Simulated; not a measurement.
**Geometry relaxation, with input and output: LiHS**

The run: geometry relaxation of LiHS (Ama2, 6 atoms in the cell). Method and program: DFT, r2SCAN, plane-wave PAW, default files, scalar-relativistic, no spin polarisation.

The structure derives from an entry of the Crystallography Open Database. It belongs to a series of runs on one base structure; here: functional r2SCAN, ions relaxed at fixed cell.

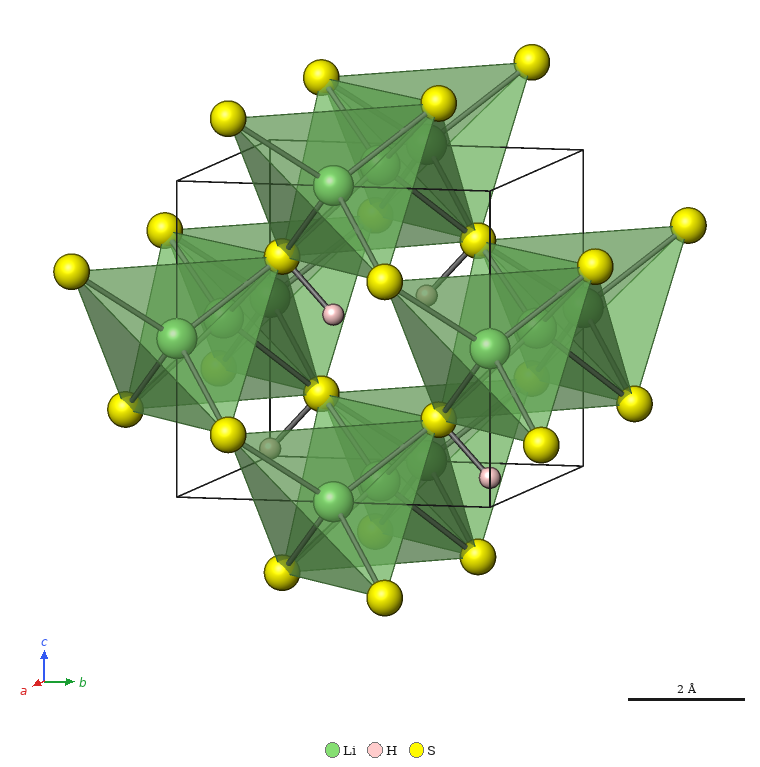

Fig. 1: The starting structure (polyhedral view of the cell 2 times as large as that of the calculation, set on its symmetry axes, seen slightly off an axis; polyhedra are completed across the faces of the cell).

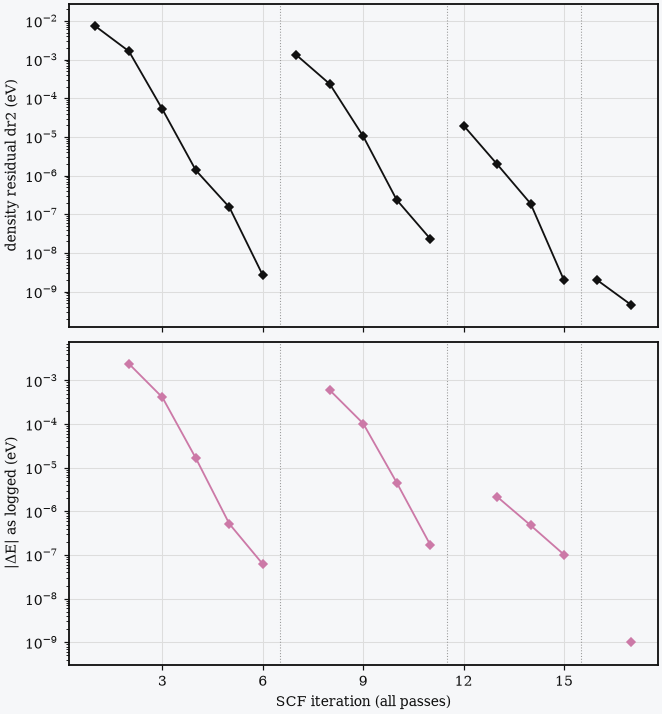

Fig. 2: Convergence of the self-consistent field: density residual dr2 and size of the energy change against the SCF iteration. Dotted lines part the SCF passes that the log prints in full.

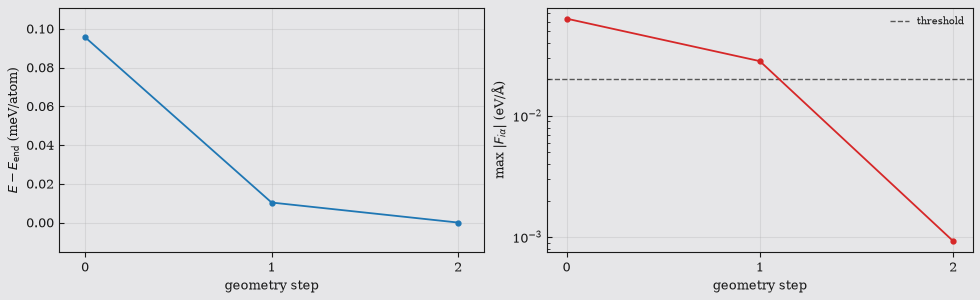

Fig. 3: Progress of the relaxation, step by step (the first geometry is step 0 here and step 1 in the log).

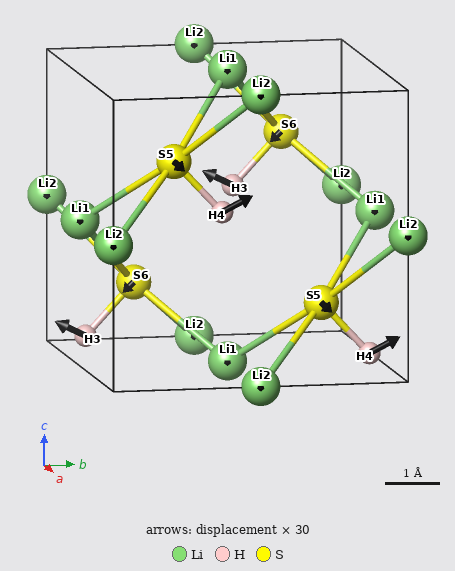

Fig. 4: The starting structure with the displacements as black arrows, magnified 30 times (ball-and-stick view of the cell 2 times as large as that of the calculation, set on its symmetry axes, seen slightly off an axis). The largest moves, 0.022 Å, are those of H3 and H4. Largest moves by element: H 0.022 Å, S 0.010 Å, Li 0.003 Å. The lattice vectors keep their values. The space group stays Ama2 (No. 40). The energy falls by 0.1 meV per atom in 2 geometry steps. Largest force component: 0.063 eV/Å at the start, 0.00093 eV/Å at the end. (Atoms are counted from 1 in the order of the input.)

The input and output of the run follow.

## Input
```yaml
crystal:
  lattice:
    - [6.15687, 0.0, 0.0]
    - [0.0, 2.8092, 2.75739]
    - [0.0, -2.8092, 2.75739]
  atoms:
    - { symbol: Li, position: [0.5, 0.50166, 0.50166] }
    - { symbol: Li, position: [0.0, 0.50166, 0.50166] }
    - { symbol: H, position: [0.25, 0.13309, 0.98349] }
    - { symbol: H, position: [0.75, 0.98349, 0.13309] }
    - { symbol: S, position: [0.75, 0.99876, 0.47534] }
    - { symbol: S, position: [0.25, 0.47534, 0.99876] }
kpoints:
  mp_grid: { grid: [6, 8, 8] }
scf:
  occupations: { method: fermi_dirac, width: 0.01 }
hamiltonian:
  xc: r2scan
  pseudopotentials: { kind: paw }
output:
  forces: true
  stress: true
  populations: true
  efg:
    quadrupole_moments_barn: { Li: -0.0401, H: 0.00285783, S: -0.0694 }
    contact_densities: true
relax:
  f_tol: 0.02
  max_steps: 60
```

Run as:
```bash
dft run input.yaml --threads 1 --pin off --max-ram 3072MiB --backend cpu --events-out ev --progress --plain --runs-dir out
```

## What the program printed
```
Warning: output.stress: scf.convergence.dr2_threshold = 1e-7 eV (the SCF's general default) is looser than the 6e-10 eV advised for a printed stress (1e-10 eV for each atom of the cell: 6). What an SCF threshold leaves in a stress goes as its square root, and in the free energy as the threshold itself, and one threshold admits the most on a small cell: of the crystals measured, under no hybrid functional and no lock of the moments, on runs that ended without the residual-converged pass, on stresses that held no estimate of that error, the worst erred by over 100 MPa in a component at 1e-7 eV an atom and by under 5 at 1e-10. Every solve of this run answers to scf.convergence.dr2_threshold, and the tensor of one is reported: a single SCF on the reported geometry and on this run's grids (its basis.xc_grid and basis.ecutrho_ratio typed), with scf.convergence.dr2_threshold at 6e-10 eV or tighter, prints it and tightens no other solve. Else set scf.convergence.dr2_threshold to 6e-10 eV or tighter. The threshold is an SCF's pass mark: one that does not reach it within its budget of iterations ends unconverged, or closes short of it on a stop that the run arms, and scf.convergence.dr2_threshold's page says what that costs each kind of run
Engine: dft, aarch64-unknown-linux-gnu
Pseudopotentials: kind: paw
Pseudopotential: Li, paw, valence charge 3, recommended cutoff 500 eV (meta_gga), Li.paw
Pseudopotential: H, paw, valence charge 1, recommended cutoff 500 eV (meta_gga), H.paw
Pseudopotential: S, paw, valence charge 6, recommended cutoff 500 eV (meta_gga), S.paw
Functional definition: r2SCAN
  parameter k0 = 0.174
  parameter k1 = 0.065
  parameter a1 = 4.9479
  exchange = r2scan_x(k0 = k0, k1 = k1, a1 = a1)
  correlation = r2scan_c
Crystal: 6 atoms, lattice volume = 95.383 Å³
Basis set: ecut = 500 eV, 2435 PW (Γ), exchange–correlation on 180×120×120 points (64 copies of the dense FFT grid, shifted against one another)
Bands: 16, of which v1, the nominal top of the filled ones, is band 10 counted from 1 (9 counted from 0)
Symmetry: 4 space group operations
Space group: Ama2 (ITA 40), of the structure as read, at distance tolerance 4.6e-5 Å
k-points: 84 of 384 (time reversal used)
Non-local potential: Li, projectors of the file, l = 0: 3, l = 1: 2, l = 2: 1
Non-local potential: H, projectors of the file, l = 0: 2, l = 1: 1
Non-local potential: S, projectors of the file, l = 0: 2, l = 1: 2, l = 2: 2
PAW form: soft (Blöchl's): semilocal exchange-correlation on the pseudo side does not see the compensation charge
PAW frozen core: S, regenerated for the run's functional (the file was generated under x = pbe(κ = 0.804, μ = 0.2195149727645171), c = pbe(β = 0.06672455060314922))
PAW one-centre angular grid: Li, 302 points (default); XC on 327 of its mesh's 2665 points in the sphere
PAW one-centre angular grid: H, 302 points (default); XC on 160 Gauss nodes
PAW one-centre angular grid: S, 302 points (default); XC on 160 Gauss nodes
Initial density: superposition of atomic densities (neutral atoms: chi_scale 0, normalization atom), corrected by the library's trained network
Initial wavefunctions: pseudopotential atomic-orbital guess
Functional: x = r2scan, c = r2scan; τ floored in thin density (d = 2e-4 eV/Å³)
SCF iter   1: F=—  HF=-2259.007736 eV  |F-HF|=—  |Δ(HF+E_count)|=         —  Δρ=3.72e-3  dr2=7.27e-3  dr2_τ=4.10e-2  ethr=1.77e-3  ⟨swp⟩=6.1  Hψ=8157  notcnv=0
preconditioner: auto → none  [insulator: Δε(μ)=3.935 eV  Ē_g=11.879 eV  σ=0.010 eV  W_gap=1.00  n_scr=16 (ndim 8)  ℏωp=15.2 eV  f_vac=0.015  D(μ)=0.00/eV (n_scr^D=0)  ε∞_Penn≈2.6]
SCF iter   2: F=—  HF=-2259.010147 eV  |F-HF|=—  |Δ(HF+E_count)|=   2.41e-3  Δρ=1.83e-3  dr2=1.64e-3  dr2_τ=8.40e-5  ethr=3.64e-5  ⟨swp⟩=3.0  Hψ=3572  notcnv=0  defer=133
SCF iter   3: F=—  HF=-2259.009737 eV  |F-HF|=—  |Δ(HF+E_count)|=   4.09e-4  Δρ=3.25e-4  dr2=5.19e-5  dr2_τ=4.39e-6  ethr=8.21e-6  ⟨swp⟩=2.6  Hψ=1859  notcnv=0  defer=133
iter 4 did not close the SCF: its close was put off for the readings that it lacked (scf_convergence_deferred on its scf_iter line)
SCF iter   4: F=-2259.009754 eV  HF=-2259.009754 eV  |F-HF|=2.56e-7  |Δ(HF+E_count)|=   1.65e-5  Δρ=4.40e-5  dr2=1.37e-6  dr2_τ=7.50e-8  ethr=2.60e-7  ⟨swp⟩=2.5  Hψ=1963  notcnv=0  defer=133
iter 5 did not close the SCF: its close was put off for the readings that it lacked (scf_convergence_deferred on its scf_iter line)
SCF iter   5: F=-2259.009754 eV  HF=-2259.009754 eV  |F-HF|=3.08e-8  |Δ(HF+E_count)|=   5.18e-7  Δρ=1.57e-5  dr2=1.53e-7  dr2_τ=6.86e-9  ethr=6.83e-9  ⟨swp⟩=2.1  Hψ=1752  notcnv=0  defer=133
SCF iter   6: F=-2259.009754 eV  HF=-2259.009754 eV  |F-HF|=2.21e-9  |Δ(HF+E_count)|=   6.18e-8  Δρ=1.92e-6  dr2=2.66e-9  dr2_τ=3.71e-10  ethr=7.65e-10  ⟨swp⟩=2.0  Hψ=3810  notcnv=0
SCF 1 converged in 6 iterations: F = -2259.009754 eV  dr2 = 2.66e-9
  greatest PAW one-centre occupation: 0.999 electrons in one spin orbital (limit 2), on the Li atom at site 1 (counted from 0), in its partial waves of l = 0
relax step   1: F+E_penalty+E_count = -2259.00975441 eV  Δ(F+E_penalty+E_count) = +0.000e0 eV  max|allowed force component| = 6.343e-2 eV/Å  Δτ_max = 0.0000 Å  (6 SCF iters, dr2 threshold 1.00e-5 eV, accepted)
Initial density: handed on by an earlier stage of this run
Initial wavefunctions: those handed on with the density
iter 1 solved again at ethr=6.95e-6 eV; its pass at ethr=3.10e-3 eV (dr2=1.39e-3 eV) is discarded
SCF iter   1: F=—  HF=-2259.009558 eV  |F-HF|=—  |Δ(HF+E_count)|=         —  Δρ=1.72e-3  dr2=1.32e-3  dr2_τ=7.73e-4  ethr=6.95e-6  ⟨swp⟩=2.0  Hψ=5942  notcnv=0  defer=134
preconditioner: auto → none  [insulator: Δε(μ)=3.947 eV  Ē_g=11.889 eV  σ=0.010 eV  W_gap=1.00  n_scr=16 (ndim 8)  ℏωp=15.2 eV  f_vac=0.014  D(μ)=0.00/eV (n_scr^D=0)  ε∞_Penn≈2.6]
SCF iter   2: F=—  HF=-2259.010158 eV  |F-HF|=—  |Δ(HF+E_count)|=   6.00e-4  Δρ=8.17e-4  dr2=2.34e-4  dr2_τ=1.53e-5  ethr=6.61e-6  ⟨swp⟩=2.0  Hψ=2084  notcnv=0  defer=134
SCF iter   3: F=—  HF=-2259.010261 eV  |F-HF|=—  |Δ(HF+E_count)|=   1.03e-4  Δρ=1.51e-4  dr2=1.04e-5  dr2_τ=1.42e-6  ethr=1.17e-6  ⟨swp⟩=2.0  Hψ=1998  notcnv=0  defer=134
SCF iter   4: F=—  HF=-2259.010266 eV  |F-HF|=—  |Δ(HF+E_count)|=   4.57e-6  Δρ=1.93e-5  dr2=2.37e-7  dr2_τ=1.85e-8  ethr=5.20e-8  ⟨swp⟩=2.5  Hψ=1937  notcnv=0  defer=134
SCF iter   5: F=-2259.010266 eV  HF=-2259.010266 eV  |F-HF|=2.33e-9  |Δ(HF+E_count)|=   1.73e-7  Δρ=4.71e-6  dr2=2.35e-8  dr2_τ=2.17e-9  ethr=5.00e-10  ⟨swp⟩=5.0  Hψ=4422  notcnv=0
SCF 2 converged in 5 iterations: F = -2259.010266 eV  dr2 = 2.35e-8
relax step   2: F+E_penalty+E_count = -2259.01026599 eV  Δ(F+E_penalty+E_count) = -5.116e-4 eV  max|allowed force component| = 2.827e-2 eV/Å  Δτ_max = 0.0225 Å  (5 SCF iters, accepted)
SCF iter   1: F=—  HF=-2259.010330 eV  |F-HF|=—  |Δ(HF+E_count)|=         —  Δρ=1.75e-4  dr2=1.97e-5  dr2_τ=4.13e-6  ethr=4.79e-7  ⟨swp⟩=2.0  Hψ=3732  notcnv=0  defer=134
preconditioner: auto → none  [insulator: Δε(μ)=3.964 eV  Ē_g=11.895 eV  σ=0.010 eV  W_gap=1.00  n_scr=16 (ndim 8)  ℏωp=15.2 eV  f_vac=0.015  D(μ)=0.00/eV (n_scr^D=0)  ε∞_Penn≈2.6]
SCF iter   2: F=—  HF=-2259.010328 eV  |F-HF|=—  |Δ(HF+E_count)|=   2.17e-6  Δρ=7.14e-5  dr2=1.98e-6  dr2_τ=1.71e-7  ethr=9.84e-8  ⟨swp⟩=2.9  Hψ=2783  notcnv=0  defer=134
SCF iter   3: F=—  HF=-2259.010328 eV  |F-HF|=—  |Δ(HF+E_count)|=   4.80e-7  Δρ=2.30e-5  dr2=1.90e-7  dr2_τ=2.57e-8  ethr=9.91e-9  ⟨swp⟩=1.0  Hψ=1218  notcnv=0  defer=134
SCF iter   4: F=-2259.010328 eV  HF=-2259.010328 eV  |F-HF|=1.25e-9  |Δ(HF+E_count)|=   1.02e-7  Δρ=2.06e-6  dr2=1.97e-9  dr2_τ=1.68e-10  ethr=5.00e-10  ⟨swp⟩=4.8  Hψ=4215  notcnv=0
SCF 3 converged in 4 iterations: F = -2259.010328 eV  dr2 = 1.97e-9
relax step   3: F+E_penalty+E_count = -2259.01032825 eV  Δ(F+E_penalty+E_count) = -6.227e-5 eV  max|allowed force component| = 9.252e-4 eV/Å  Δτ_max = 0.0017 Å  (4 SCF iters, accepted)
NSCF: frozen V_eff on 84 k-points
the band table was solved once a step of the walk had ended and its energy, with any forces and stress, was formed, with the checks that follow a solve (9287 applications of the Hamiltonian). They found nothing against the state; the energy, forces and stress were not computed again (output.eigenvalues in the input reference)
iter 1 solved again at ethr=9.83e-12 eV; its pass at ethr=3.10e-3 eV (dr2=1.97e-9 eV) is discarded
SCF iter   1: F=—  HF=-2259.010328 eV  |F-HF|=—  |Δ(HF+E_count)|=         —  Δρ=2.06e-6  dr2=1.97e-9  dr2_τ=1.68e-10  ethr=9.83e-12  ⟨swp⟩=1.0  Hψ=6875  notcnv=0
preconditioner: auto → none  [insulator: Δε(μ)=3.963 eV  Ē_g=11.893 eV  σ=0.010 eV  W_gap=1.00  n_scr=16 (ndim 8)  ℏωp=15.2 eV  f_vac=0.015  D(μ)=0.00/eV (n_scr^D=0)  ε∞_Penn≈2.6]
SCF iter   2: F=-2259.010328 eV  HF=-2259.010328 eV  |F-HF|=4.19e-10  |Δ(HF+E_count)|=   1.00e-9  Δρ=1.05e-6  dr2=4.61e-10  dr2_τ=4.26e-11  ethr=9.83e-12  ⟨swp⟩=3.0  Hψ=3057  notcnv=0
SCF 4 converged in 2 iterations: F = -2259.010328 eV  dr2 = 4.61e-10
  greatest PAW one-centre occupation: 0.999 electrons in one spin orbital (limit 2), on the Li atom at site 0 (counted from 0), in its partial waves of l = 0
NSCF: frozen V_eff on 84 k-points
the band table was solved once a step of the walk had ended and its energy, with any forces and stress, was formed, with the checks that follow a solve (7315 applications of the Hamiltonian). They found nothing against the state; the energy, forces and stress were not computed again (output.eigenvalues in the input reference)
SCF converged after 2 iterations
Free energy (F): -2259.010328 eV
Harris-Foulkes:  -2259.010328 eV  (|F-HF|=4.19e-10)
Internal energy: -2259.010328 eV  (E = F + TS)
E sigma→0 (E₀):  -2259.010328 eV
Fermi energy:    2.612397 eV
--- Per-component energies (eV) ---
  E_band       = -244.869926
  E_kinetic    = 284.725927
  E_local      = -634.025283  (includes V_loc(G=0)·N_el)
  E_nonlocal   = -6.776188
  E_hartree    = 193.954057
  E_xc         = -223.077316
  E_vxc        = -245.784319  (∫ρ·V_xc dr)
  E_paw        = -1263.879977  (= ΣΔE_a)
  E_vpaw       = -43.590412  (= ΣTr[D̂ρ^β])
  E_aug_tail   = -0.001068  (compensation charges beyond the density's cutoff)
  E_vtau       = 12.673271  (kinetic-family band-sum trace: ∫τ·v_τ [+ j·A + Jᵃ·Aᵃ] dr)
  E_ewald      = -609.710948
  E_core_change = -0.219534  (= ΣΔE_core)
  E_smearing   = -0.000000  (= −TS)
  E_closure    = -0.000000  (closes the sum)
  Σ components = -2259.010328   (vs F -2259.010328, Δ=0.00e0)
--- Forces (eV/Å), atoms counted from 1 ---
  atom   1  Li    -0.00000000     0.00000000    -0.00029839
  atom   2  Li     0.00000000    -0.00000000    -0.00029839
  atom   3  H      0.00000000     0.00024074    -0.00003765
  atom   4  H      0.00000000    -0.00024074    -0.00003765
  atom   5  S     -0.00000000     0.00091868     0.00033133
  atom   6  S     -0.00000000    -0.00091868     0.00033133
  max |Σ_I F_I| component: 9.43e-6 eV/Å
--- Stress (GPa, compression-positive) ---
       -0.351979       0.000000       0.000000
        0.000000      -0.247081      -0.000000
        0.000000      -0.000000      -0.166974
  P = ⅓ Tr σ = -0.2553 GPa (-2.553 kbar)
--- PAW observables at the nuclei: V_zz in 10²¹ V/m², potentials from the cell's mean, atoms counted from 1 ---
  atom   1  Li V_zz =    -0.021919   η = 0.2593   by run symmetry: allowed   C_q = +0.0213 MHz
            electrostatic potential = -164.235008 V   contact ρ = 94.032873 e/Å³
  atom   2  Li V_zz =    -0.021919   η = 0.2593   by run symmetry: allowed   C_q = +0.0213 MHz
            electrostatic potential = -164.235008 V   contact ρ = 94.032873 e/Å³
  atom   3  H  V_zz =    +2.266737   η = 0.0180   by run symmetry: allowed   C_q = +0.1566 MHz
            electrostatic potential = -34.703659 V   contact ρ = 2.794596 e/Å³
  atom   4  H  V_zz =    +2.266737   η = 0.0180   by run symmetry: allowed   C_q = +0.1566 MHz
            electrostatic potential = -34.703659 V   contact ρ = 2.794596 e/Å³
  atom   5  S  V_zz =   +17.611603   η = 0.1012   by run symmetry: allowed   C_q = -29.5538 MHz
            electrostatic potential = -1627.394151 V   contact ρ = 19734.732840 e/Å³
  atom   6  S  V_zz =   +17.611603   η = 0.1012   by run symmetry: allowed   C_q = -29.5538 MHz
            electrostatic potential = -1627.394151 V   contact ρ = 19734.732840 e/Å³
--- Band table (eV; the first three rows and the last of 84) ---
  k-point 0: bands = ["-44.8729", "-44.8668", "-12.1165", "-11.6972", "-2.6769", "-2.6535", "-1.4894", "0.0088", "0.0315", "0.6308", "4.5940", "4.8799", "6.4085", "6.4090", "9.2584", "9.2869"]
  k-point 1: bands = ["-44.8728", "-44.8668", "-12.0705", "-11.6725", "-3.0034", "-2.6430", "-1.4174", "-0.2968", "0.0482", "0.5547", "4.8140", "5.3027", "6.5602", "6.8912", "9.1020", "9.4143"]
  k-point 2: bands = ["-44.8727", "-44.8667", "-11.9537", "-11.6118", "-3.7031", "-2.5888", "-1.2116", "-0.9376", "0.1113", "0.3358", "5.1000", "6.2159", "7.3009", "7.8743", "8.8688", "9.7397"]
  k-point 83: bands = ["-44.8692", "-44.8692", "-11.3930", "-11.3930", "-4.3059", "-4.3059", "-1.3093", "-1.3093", "-0.3930", "-0.3930", "6.6906", "6.6906", "8.7841", "8.7841", "9.4394", "9.4394"]
--- Relaxed structure (3 steps of the walk, 3 accepted, 0 SCFs on fresh bases) ---
  F+E_penalty+E_count = -2259.01032825 eV   max|allowed force component| = 9.252e-4 eV/Å
  atoms:
    - { symbol: Li, position: [0.5, 0.5010669252500798, 0.5010669252500798] }
    - { symbol: Li, position: [1.0009917087804608e-33, 0.5010669252500798, 0.5010669252500798] }
    - { symbol: H, position: [0.25, 0.13135181921922323, 0.9888200100503574] }
    - { symbol: H, position: [0.7500000000000001, 0.9888200100503574, 0.13135181921922323] }
    - { symbol: S, position: [0.7500000000000001, 0.9988147909090569, 0.47287952932120236] }
    - { symbol: S, position: [0.25, 0.47287952932120236, 0.9988147909090569] }
--- Löwdin populations: 6 sites ---
  site symbol       q [e]
     0     Li      2.3403
     1     Li      2.3403
     2      H      0.8764
     3      H      0.8764
     4      S      6.6803
     5      S      6.6803
  spilling = 0.010310 (of n_electrons = 20.000000)
```

## File populations.tsv
```
# site	symbol	l	j	q
# orbitals = lowdin
# n_electrons = 20.000000
# spilling = 0.010310
0	Li	0_1S	-	1.980662
0	Li	0_2S	-	0.359607
1	Li	0_1S	-	1.980662
1	Li	0_2S	-	0.359607
2	H	0_1S	-	0.876374
3	H	0_1S	-	0.876374
4	S	0_3S	-	1.696537
4	S	1_3P	-	4.983720
5	S	0_3S	-	1.696537
5	S	1_3P	-	4.983720
```

## Trajectory as extended XYZ (Å, eV, eV/Å), 3 frames, from step=1 to step=3
```
6
Lattice="6.1569 0.0000 0.0000 0.0000 2.8092 2.7574 0.0000 -2.8092 2.7574" Properties=species:S:1:pos:R:3:forces:R:3 step=1 energy=-2259.00975
Li    3.0784    0.0000    2.7665    0.0000   0.0000  -0.0033
Li    0.0000    0.0000    2.7665    0.0000   0.0000  -0.0033
H     1.5392   -2.3889    3.0788    0.0000   0.0452   0.0634
H     4.6177    2.3889    3.0788    0.0000  -0.0452   0.0634
S     4.6177    1.4704    4.0647    0.0000   0.0628  -0.0602
S     1.5392   -1.4704    4.0647    0.0000  -0.0628  -0.0602
6
Lattice="6.1569 0.0000 0.0000 0.0000 2.8092 2.7574 0.0000 -2.8092 2.7574" Properties=species:S:1:pos:R:3:forces:R:3 step=2 energy=-2259.01027
Li    3.0784    0.0000    2.7645    0.0000   0.0000  -0.0022
Li    0.0000    0.0000    2.7645    0.0000   0.0000  -0.0022
H     1.5392   -2.4097    3.0874    0.0000   0.0270   0.0283
H     4.6177    2.4097    3.0874    0.0000  -0.0270   0.0283
S     4.6177    1.4778    4.0582    0.0000   0.0272  -0.0261
S     1.5392   -1.4778    4.0582    0.0000  -0.0272  -0.0261
6
Lattice="6.1569 0.0000 0.0000 0.0000 2.8092 2.7574 0.0000 -2.8092 2.7574" Properties=species:S:1:pos:R:3:forces:R:3 step=3 energy=-2259.01033
Li    3.0784    0.0000    2.7633    0.0000   0.0000  -0.0003
Li    0.0000    0.0000    2.7633    0.0000   0.0000  -0.0003
H     1.5392   -2.4088    3.0888    0.0000   0.0002  -0.0001
H     4.6177    2.4088    3.0888    0.0000  -0.0002  -0.0001
S     4.6177    1.4775    4.0580    0.0000   0.0009   0.0003
S     1.5392   -1.4775    4.0580    0.0000  -0.0009   0.0003
```

## Summary

```tsv
quantity	value
outcome	converged
space group (tolerance 0.01 Å)	Ama2 (40)
electrons treated	20
free energy	−2259.0103 eV
Fermi energy	2.612 eV
gap on the k-point mesh	3.96 eV
pressure	−0.26 GPa
final volume	95.38 Å³
field gradient V_zz (10²¹ V/m²)	Li −0.0219, Li −0.0219, H 2.27, H 2.27, S 17.61, S 17.61
largest force (length of the vector) at the end	0.001 eV/Å
final cell	a = 6.157 Å, b = 3.936 Å, c = 3.936 Å, α = 91.07°, β = 90.00°, γ = 90.00°
hardware	1 thread of Arm Neoverse V1, 24 GiB of memory available, shared host
wall time	1.8 min
peak memory	0.61 GiB
```

## Notes

The program warns: the SCF threshold is looser than advised for the printed stress.
